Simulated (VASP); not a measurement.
# Te: what each functional gives, and what it costs, part 4 of 6

Wanted: bands and gap of Te from one functional after another. LASPH is on for some levels and off for others; the table marks which. The start is a cell from a database of measured crystal structures.

VASP 6.6.1, plane waves and PAW; the level of theory is named at each step.

Still holding for the runs below: Spin-orbit coupling is off here; with elements this heavy it splits and shifts levels by tenths of an eV or more.

So far, least gap on mesh and path (eV): step 2 (bands, level LDA, k 4×4×3) 0.0600; step 5 (bands, level r2SCAN, k 4×4×3) 0.296; step 6 (bands, level TB-mBJ, k 4×4×3) 0.370; step 7 (bands, level TPSS, k 4×4×3) 0.188; step 9 (bands, level HSE06, k 4×4×3) 0.590.

## 10. Bands with B3LYP, k 4×4×3

This step: B3LYP; plane waves and PAW (Te) (VASP 6.6.1).

B3LYP, with a fifth of exact exchange, was fitted to molecules.

Contents of INCAR:

```
SYSTEM = Te
PREC = Accurate
ENCUT = 400
EDIFF = 1E-06
NELM = 100
ISMEAR = 0
SIGMA = 0.02
LREAL = .FALSE.
ALGO = Normal
LHFCALC = .TRUE.
AEXX = 0.2
GGA = B3
AGGAX = 0.72
AGGAC = 0.81
ALDAC = 0.19
LASPH = .TRUE.
NBANDS = 15
PRECFOCK = Fast
HFRCUT = -1
LORBIT = 11
LWAVE = .FALSE.
LCHARG = .FALSE.
KPAR = 4
```

Contents of POSCAR:

```
Te
1.0
    4.4572000000      0.0000000000      0.0000000000
   -2.2286000000      3.8600484297      0.0000000000
    0.0000000000      0.0000000000      5.9290000000
Te
3
Direct
    0.2633000000      0.0000000000      0.3333333333
    0.0000000000      0.2633000000      0.6666666667
    0.7367000000      0.7367000000      0.0000000000
```

Contents of KPOINTS:

```
Automatic mesh
0
Gamma
4 4 3
0 0 0
```

Contents of KPOINTS_OPT:

```
Line mode
6
Line-mode
Reciprocal
  0.00000000   0.00000000   0.00000000 GAMMA
  0.50000000   0.00000000   0.00000000 M

  0.50000000   0.00000000   0.00000000 M
  0.33333333   0.33333333   0.00000000 K

  0.33333333   0.33333333   0.00000000 K
  0.00000000   0.00000000   0.00000000 GAMMA

  0.00000000   0.00000000   0.00000000 GAMMA
  0.00000000   0.00000000   0.50000000 A

  0.00000000   0.00000000   0.50000000 A
  0.50000000   0.00000000   0.50000000 L

  0.50000000   0.00000000   0.50000000 L
  0.33333333   0.33333333   0.50000000 H

  0.33333333   0.33333333   0.50000000 H
  0.00000000   0.00000000   0.50000000 A

  0.50000000   0.00000000   0.50000000 L
  0.50000000   0.00000000   0.00000000 M

  0.33333333   0.33333333   0.00000000 K
  0.33333333   0.33333333   0.50000000 H
```

PAW data sets: Te (PBE family, release 64).

Command:

```console
mpirun -np 4 vasp_std
```

Numbers of over 12 decimals in the logs are rounded to 6 here.

The log of the run:

```text
[banner, memory and clock lines left out]
running    4 mpi-ranks, on    1 nodes
[...]
[... a notice as in an earlier step ...]

 LDA part: xc-table for (Slater(with rela. corr.)+VWN3), standard interpolation
 found WAVECAR, reading the header
 POSCAR, INCAR and KPOINTS ok, starting setup
[...]
HFRCUT set to (new)   10.534073
 reading WAVECAR
 the WAVECAR file was read successfully
 initial charge from wavefunction
 entering main loop
       N       E                     dE             d eps       ncg     rms          rms(c)
DAV:   1    -0.108260212273E+02   -0.10826E+02   -0.16600E+00   270   0.889E+00    0.132E+01
DAV:   2    -0.108454547248E+02   -0.19433E-01   -0.48462E-02   333   0.152E+00    0.931E+00
DAV:   3    -0.108445417318E+02    0.91299E-03   -0.21667E-03   354   0.310E-01    0.593E+00
DAV:   4    -0.108439314657E+02    0.61027E-03   -0.51424E-04   361   0.138E-01    0.363E+00
DAV:   5    -0.108437619793E+02    0.16949E-03   -0.20263E-04   368   0.796E-02    0.219E+00
[...]
DAV:   7    -0.108437180741E+02    0.63052E-05   -0.17749E-05   354   0.230E-02    0.780E-01
DAV:   8    -0.108437182665E+02   -0.19246E-06   -0.51383E-06   347   0.130E-02
   1 F= -.10843718E+02 E0= -.10843718E+02  d E =-.180426E-21
 Start KPOINTS_OPT (optional k-point list driver)
k-point batch [1-9\54]
       N       E                     dE             ncg
DAV:   1     0.675567819072E+03   -0.19357E+04      270
DAV:   2    -0.139217358092E+01   -0.67696E+03      354
DAV:   3    -0.744569880574E+02   -0.73065E+02      340
DAV:   4    -0.764011395512E+02   -0.19442E+01      426
DAV:   5    -0.764194842337E+02   -0.18345E-01      361
DAV:   6    -0.764197105306E+02   -0.22630E-03      405
DAV:   7    -0.764197132556E+02   -0.27250E-05      278
DAV:   8    -0.764197133267E+02   -0.71083E-07      268
[...]
k-point batch [46-54\54]
       N       E                     dE             ncg
DAV:   1     0.568916671347E+03   -0.37412E+04      270
DAV:   2    -0.529454898938E+02   -0.62186E+03      347
DAV:   3    -0.112586143279E+03   -0.59641E+02      333
DAV:   4    -0.114326999119E+03   -0.17409E+01      419
DAV:   5    -0.114344239758E+03   -0.17241E-01      340
DAV:   6    -0.114344442054E+03   -0.20230E-03      412
DAV:   7    -0.114344444455E+03   -0.24004E-05      255
DAV:   8    -0.114344444529E+03   -0.74115E-07      268
```

Elapsed: 5.6 min, on 4 MPI ranks of AMD EPYC 7R43, shared host; peak memory 0.67 GiB; 22 min of CPU time.

OUTCAR, selected parts (step 10):

```text
 POSITION                                       TOTAL-FORCE (eV/Angst)
 -----------------------------------------------------------------------------------
      1.17358      0.00000      1.97633        -0.066593     -0.000000     -0.000000
     -0.58679      1.01635      3.95267         0.033296     -0.057671      0.000000
      1.64181      2.84370      0.00000         0.033296      0.057671     -0.000000
 -----------------------------------------------------------------------------------
    total drift:                               -0.000000     -0.000000     -0.000000

  FREE ENERGIE OF THE ION-ELECTRON SYSTEM (eV)
  ---------------------------------------------------
  free  energy   TOTEN  =       -10.8437182665 eV

  energy  without entropy=      -10.8437182665  energy(sigma->0) =      -10.84371827

[... 2 parts as in an earlier step ...]

[... 1 further part left out ...]
[key lines of the parts left out:]
E-fermi :   5.4450
```

The k-mesh is coarse for unscreened exact exchange, which converges slowly with it.

The electronic bands at the labelled points (eV, zero at the valence-band top; v1 is the highest filled band, c1 the lowest empty one):

| point | v4 | v3 | v2 | v1 | c1 | c2 | c3 | c4 |
| --- | --- | --- | --- | --- | --- | --- | --- | --- |
| Γ | -3.01 | -1.88 | -1.88 | -0.94 | 1.91 | 1.91 | 2.66 | 6.17 |
| M | -3.90 | -3.82 | -1.20 | -0.97 | 1.79 | 1.92 | 4.20 | 4.84 |
| K | -3.36 | -3.36 | -3.12 | -2.92 | 3.89 | 3.89 | 4.27 | 6.09 |
| Γ | -3.01 | -1.88 | -1.88 | -0.94 | 1.91 | 1.91 | 2.66 | 6.17 |
| A | -2.93 | -1.58 | -1.22 | -1.22 | 1.38 | 1.50 | 1.50 | 5.24 |
| L | -3.98 | -2.63 | -2.28 | -0.15 | 1.54 | 2.89 | 3.57 | 5.79 |
| H | -5.45 | -1.16 | -0.03 | -0.03 | 0.91 | 2.34 | 2.34 | 7.15 |
| A | -2.93 | -1.58 | -1.22 | -1.22 | 1.38 | 1.50 | 1.50 | 5.24 |
| jump to L | -3.98 | -2.63 | -2.28 | -0.15 | 1.54 | 2.89 | 3.57 | 5.79 |
| M | -3.90 | -3.82 | -1.20 | -0.97 | 1.79 | 1.92 | 4.20 | 4.84 |
| jump to K | -3.36 | -3.36 | -3.12 | -2.92 | 3.89 | 3.89 | 4.27 | 6.09 |
| H | -5.45 | -1.16 | -0.03 | -0.03 | 0.91 | 2.34 | 2.34 | 7.15 |

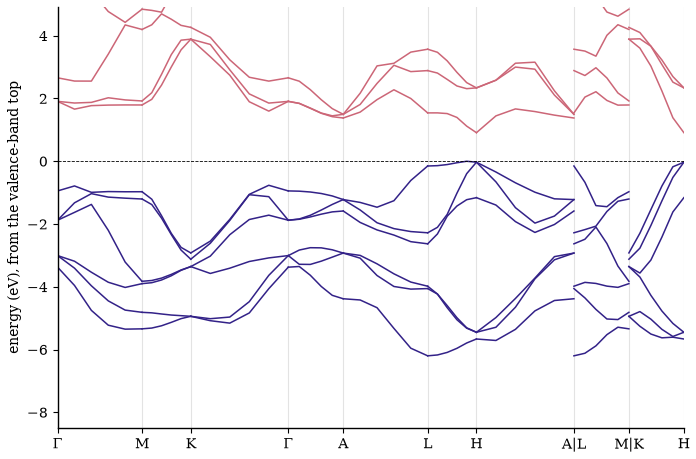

Electronic bands along the path; lines of filled and empty bands in two colours.

The gap is 0.91 eV, indirect. Against LDA that is +0.85 eV; this run took 7.0 times the core time, on fewer points of the path.

## 11. Bands with HSE03, k 4×4×3

This step: HSE03; plane waves and PAW (Te) (VASP 6.6.1).

HSE03, as typed here, screens exact exchange more strongly than HSE06 (HFSCREEN 0.3 against 0.2).

Contents of INCAR:

```
SYSTEM = Te
PREC = Accurate
ENCUT = 400
EDIFF = 1E-06
NELM = 100
ISMEAR = 0
SIGMA = 0.02
LREAL = .FALSE.
ALGO = Normal
LHFCALC = .TRUE.
AEXX = 0.25
GGA = PE
HFSCREEN = 0.3
LASPH = .TRUE.
NBANDS = 15
PRECFOCK = Fast
LORBIT = 11
LWAVE = .FALSE.
LCHARG = .FALSE.
KPAR = 4
```

POSCAR is that of step 10.

KPOINTS is that of step 10.

KPOINTS_OPT is that of step 10.

Command:

```console
mpirun -np 4 vasp_std
```

The log of the run:

```text
[... set-up lines as in an earlier step ...]
 entering main loop
       N       E                     dE             d eps       ncg     rms          rms(c)
DAV:   1    -0.113626937982E+02   -0.11363E+02   -0.24159E+00   270   0.102E+01    0.201E+01
DAV:   2    -0.113728159497E+02   -0.10122E-01   -0.39959E-02   387   0.152E+00    0.135E+01
DAV:   3    -0.113712356162E+02    0.15803E-02   -0.14392E-03   370   0.208E-01    0.842E+00
DAV:   4    -0.113706745899E+02    0.56103E-03   -0.37853E-04   340   0.105E-01    0.508E+00
DAV:   5    -0.113705152527E+02    0.15934E-03   -0.10021E-04   354   0.552E-02    0.305E+00
DAV:   6    -0.113704711597E+02    0.44093E-04   -0.25287E-05   333   0.289E-02    0.182E+00
DAV:   7    -0.113704606760E+02    0.10484E-04   -0.71297E-06   340   0.156E-02    0.108E+00
DAV:   8    -0.113704591178E+02    0.15582E-05   -0.17881E-06   247   0.854E-03    0.647E-01
DAV:   9    -0.113704599311E+02   -0.81330E-06   -0.11165E-06   212   0.705E-03
   1 F= -.11370460E+02 E0= -.11370460E+02  d E =-.790422E-11
 Start KPOINTS_OPT (optional k-point list driver)
k-point batch [1-9\54]
       N       E                     dE             ncg
DAV:   1     0.656290620534E+03   -0.19550E+04      270
DAV:   2     0.741120880782E+01   -0.64888E+03      354
DAV:   3    -0.688067482610E+02   -0.76218E+02      333
DAV:   4    -0.710506545880E+02   -0.22439E+01      419
DAV:   5    -0.710751533513E+02   -0.24499E-01      354
DAV:   6    -0.710754308274E+02   -0.27748E-03      405
DAV:   7    -0.710754344736E+02   -0.36463E-05      264
DAV:   8    -0.710754345483E+02   -0.74617E-07      254
[...]
k-point batch [46-54\54]
       N       E                     dE             ncg
DAV:   1     0.555214281709E+03   -0.37549E+04      270
DAV:   2    -0.443815946651E+02   -0.59960E+03      354
DAV:   3    -0.107039071047E+03   -0.62657E+02      326
DAV:   4    -0.109021269584E+03   -0.19822E+01      419
DAV:   5    -0.109044239895E+03   -0.22970E-01      333
DAV:   6    -0.109044486982E+03   -0.24709E-03      398
DAV:   7    -0.109044490296E+03   -0.33139E-05      248
DAV:   8    -0.109044490374E+03   -0.78055E-07      247
```

Wall time 6 min (4 MPI ranks); peak memory 1 GiB.

From OUTCAR (step 11):

```text
 POSITION                                       TOTAL-FORCE (eV/Angst)
 -----------------------------------------------------------------------------------
      1.17358      0.00000      1.97633        -0.084133     -0.000000     -0.000000
     -0.58679      1.01635      3.95267         0.042066     -0.072861      0.000000
      1.64181      2.84370      0.00000         0.042066      0.072861     -0.000000
 -----------------------------------------------------------------------------------
    total drift:                               -0.000001     -0.000001     -0.000000

  FREE ENERGIE OF THE ION-ELECTRON SYSTEM (eV)
  ---------------------------------------------------
  free  energy   TOTEN  =       -11.3704599311 eV

  energy  without entropy=      -11.3704599311  energy(sigma->0) =      -11.37045993

[... 2 parts as in an earlier step ...]

[... 1 further part left out ...]
[key lines of the parts left out:]
E-fermi :   5.3993
```

Electronic bands along the path, in eV, zero at the valence-band top; v1 is the highest filled band, c1 the lowest empty one:

| point | v4 | v3 | v2 | v1 | c1 | c2 | c3 | c4 |
| --- | --- | --- | --- | --- | --- | --- | --- | --- |
| Γ | -2.96 | -1.82 | -1.82 | -0.85 | 1.41 | 1.41 | 2.13 | 5.44 |
| M | -3.83 | -3.75 | -1.19 | -0.94 | 1.27 | 1.41 | 3.45 | 4.35 |
| K | -3.29 | -3.29 | -3.05 | -2.85 | 3.37 | 3.37 | 3.77 | 5.35 |
| Γ | -2.96 | -1.82 | -1.82 | -0.85 | 1.41 | 1.41 | 2.13 | 5.44 |
| A | -2.85 | -1.52 | -1.18 | -1.18 | 0.86 | 0.95 | 0.95 | 4.49 |
| L | -3.91 | -2.57 | -2.22 | -0.23 | 1.12 | 2.37 | 3.04 | 5.09 |
| H | -5.40 | -1.16 | -0.01 | -0.01 | 0.46 | 1.87 | 1.87 | 6.41 |
| A | -2.85 | -1.52 | -1.18 | -1.18 | 0.86 | 0.95 | 0.95 | 4.49 |
| jump to L | -3.91 | -2.57 | -2.22 | -0.23 | 1.12 | 2.37 | 3.04 | 5.09 |
| M | -3.83 | -3.75 | -1.19 | -0.94 | 1.27 | 1.41 | 3.45 | 4.35 |
| jump to K | -3.29 | -3.29 | -3.05 | -2.85 | 3.37 | 3.37 | 3.77 | 5.35 |
| H | -5.40 | -1.16 | -0.01 | -0.01 | 0.46 | 1.87 | 1.87 | 6.41 |

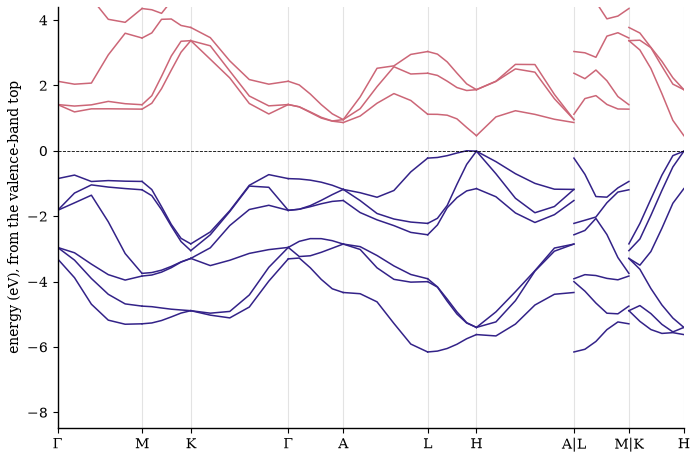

Electronic bands along the path; lines of filled and empty bands in two colours.

The gap is 0.46 eV, indirect. The direct gap lies only 0.013 eV higher. Against LDA that is +0.40 eV; this run took 7.5 times the core time, on fewer points of the path.

## 12. Bands with HSEsol, k 4×4×3

This step: HSEsol; plane waves and PAW (Te) (VASP 6.6.1).

HSEsol is the screened hybrid built on PBEsol.

Changes to INCAR since step 11:

```diff
@@ -11,4 +11,4 @@
 AEXX = 0.25
-GGA = PE
-HFSCREEN = 0.3
+GGA = PS
+HFSCREEN = 0.2
 LASPH = .TRUE.
```

POSCAR is that of step 11.

KPOINTS is that of step 11.

KPOINTS_OPT is that of step 11.

Command:

```console
mpirun -np 4 vasp_std
```

The log of the run:

```text
[banner, memory and clock lines left out]
running    4 mpi-ranks, on    1 nodes
[...]
[... a notice as in an earlier step ...]

 LDA part: xc-table for (Slater+PW92), standard interpolation
 found WAVECAR, reading the header
 POSCAR, INCAR and KPOINTS ok, starting setup
[...]
reading WAVECAR
 the WAVECAR file was read successfully
 initial charge from wavefunction
 entering main loop
       N       E                     dE             d eps       ncg     rms          rms(c)
DAV:   1    -0.126479513633E+02   -0.12648E+02   -0.25413E+00   277   0.105E+01    0.209E+01
DAV:   2    -0.126629681473E+02   -0.15017E-01   -0.53464E-02   358   0.181E+00    0.144E+01
DAV:   3    -0.126615641724E+02    0.14040E-02   -0.20090E-03   378   0.253E-01    0.910E+00
DAV:   4    -0.126610241844E+02    0.53999E-03   -0.49215E-04   340   0.120E-01    0.553E+00
DAV:   5    -0.126608767436E+02    0.14744E-03   -0.13494E-04   326   0.635E-02    0.334E+00
DAV:   6    -0.126608369074E+02    0.39836E-04   -0.33561E-05   333   0.327E-02    0.200E+00
[...]
DAV:   8    -0.126608254801E+02    0.16992E-05   -0.23815E-06   270   0.972E-03    0.715E-01
DAV:   9    -0.126608257406E+02   -0.26053E-06   -0.13108E-06   226   0.779E-03
   1 F= -.12660826E+02 E0= -.12660826E+02  d E =-.973746E-20
 Start KPOINTS_OPT (optional k-point list driver)
k-point batch [1-9\54]
       N       E                     dE             ncg
DAV:   1     0.619835696488E+03   -0.19914E+04      270
DAV:   2    -0.336903674710E+02   -0.65353E+03      354
DAV:   3    -0.111496129076E+03   -0.77806E+02      333
DAV:   4    -0.113753609725E+03   -0.22575E+01      419
DAV:   5    -0.113778576244E+03   -0.24967E-01      340
DAV:   6    -0.113778860935E+03   -0.28469E-03      405
DAV:   7    -0.113778864600E+03   -0.36652E-05      264
DAV:   8    -0.113778864676E+03   -0.75375E-07      268
[...]
k-point batch [46-54\54]
       N       E                     dE             ncg
DAV:   1     0.516592569572E+03   -0.37935E+04      270
DAV:   2    -0.871434820178E+02   -0.60374E+03      347
DAV:   3    -0.150884230727E+03   -0.63741E+02      333
DAV:   4    -0.152893733539E+03   -0.20095E+01      412
DAV:   5    -0.152917567870E+03   -0.23834E-01      340
DAV:   6    -0.152917824308E+03   -0.25644E-03      384
DAV:   7    -0.152917827678E+03   -0.33708E-05      262
DAV:   8    -0.152917827758E+03   -0.80022E-07      240
```

It took 6 min on 4 MPI ranks; peak memory 1 GiB; 23 min of CPU time.

OUTCAR, selected parts (step 12):

```text
 POSITION                                       TOTAL-FORCE (eV/Angst)
 -----------------------------------------------------------------------------------
      1.17358      0.00000      1.97633        -0.178027     -0.000000      0.000000
     -0.58679      1.01635      3.95267         0.089014     -0.154176     -0.000000
      1.64181      2.84370      0.00000         0.089014      0.154176      0.000000
 -----------------------------------------------------------------------------------
    total drift:                               -0.000000     -0.000000     -0.000000

  FREE ENERGIE OF THE ION-ELECTRON SYSTEM (eV)
  ---------------------------------------------------
  free  energy   TOTEN  =       -12.6608257406 eV

  energy  without entropy=      -12.6608257406  energy(sigma->0) =      -12.66082574

[... 2 parts as in an earlier step ...]

[... 1 further part left out ...]
[key lines of the parts left out:]
E-fermi :   5.2678
```

Electronic bands along the path, in eV, zero at the valence-band top; v1 is the highest filled band, c1 the lowest empty one:

| point | v4 | v3 | v2 | v1 | c1 | c2 | c3 | c4 |
| --- | --- | --- | --- | --- | --- | --- | --- | --- |
| Γ | -3.00 | -1.87 | -1.87 | -0.88 | 1.54 | 1.54 | 2.27 | 5.55 |
| M | -3.93 | -3.86 | -1.22 | -0.96 | 1.38 | 1.52 | 3.53 | 4.53 |
| K | -3.39 | -3.39 | -3.13 | -2.93 | 3.53 | 3.53 | 3.94 | 5.46 |
| Γ | -3.00 | -1.87 | -1.87 | -0.88 | 1.54 | 1.54 | 2.27 | 5.55 |
| A | -2.91 | -1.56 | -1.22 | -1.22 | 0.98 | 1.05 | 1.05 | 4.61 |
| L | -4.01 | -2.64 | -2.28 | -0.23 | 1.22 | 2.52 | 3.18 | 5.20 |
| H | -5.54 | -1.18 | -0.01 | -0.01 | 0.55 | 1.99 | 1.99 | 6.53 |
| A | -2.91 | -1.56 | -1.22 | -1.22 | 0.98 | 1.05 | 1.05 | 4.61 |
| jump to L | -4.01 | -2.64 | -2.28 | -0.23 | 1.22 | 2.52 | 3.18 | 5.20 |
| M | -3.93 | -3.86 | -1.22 | -0.96 | 1.38 | 1.52 | 3.53 | 4.53 |
| jump to K | -3.39 | -3.39 | -3.13 | -2.93 | 3.53 | 3.53 | 3.94 | 5.46 |
| H | -5.54 | -1.18 | -0.01 | -0.01 | 0.55 | 1.99 | 1.99 | 6.53 |

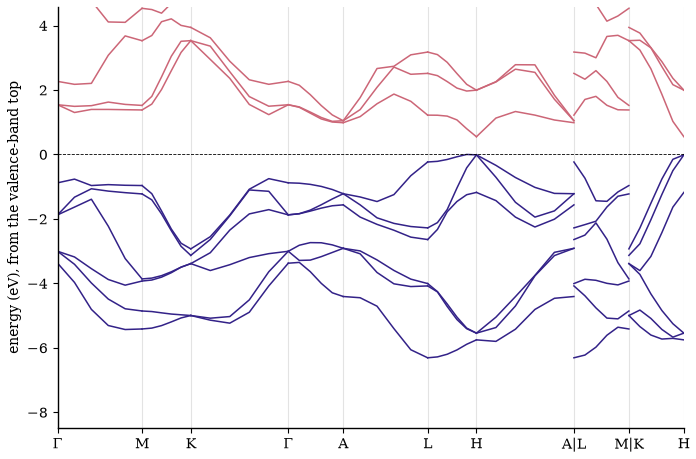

Electronic bands along the path; lines of filled and empty bands in two colours.

The gap is 0.55 eV, indirect. The direct gap lies only 0.013 eV higher. Against LDA that is +0.49 eV; this run took 7.4 times the core time, on fewer points of the path.

[end of part 4 of 6]

[Lines on the potential files, build, host, timing and source positions are cut from VASP's logs without a mark.]

[Logs are printed without paths, hosts, clocks, repeated set-up lines and the standing remarks that a program may print on its own settings, such as how far it seeks lower states.]

[Hosts, paths, dates, database ids (printed as entryN), source tags and the programs' standing remarks are cut or masked in the printed files.]

[A measured line is paired with the nearest computed mode of its activity, which favours agreement.]

[In band tables of VASP the shares of atoms and orbitals are scaled to a sum of 1 inside the atoms' spheres.]
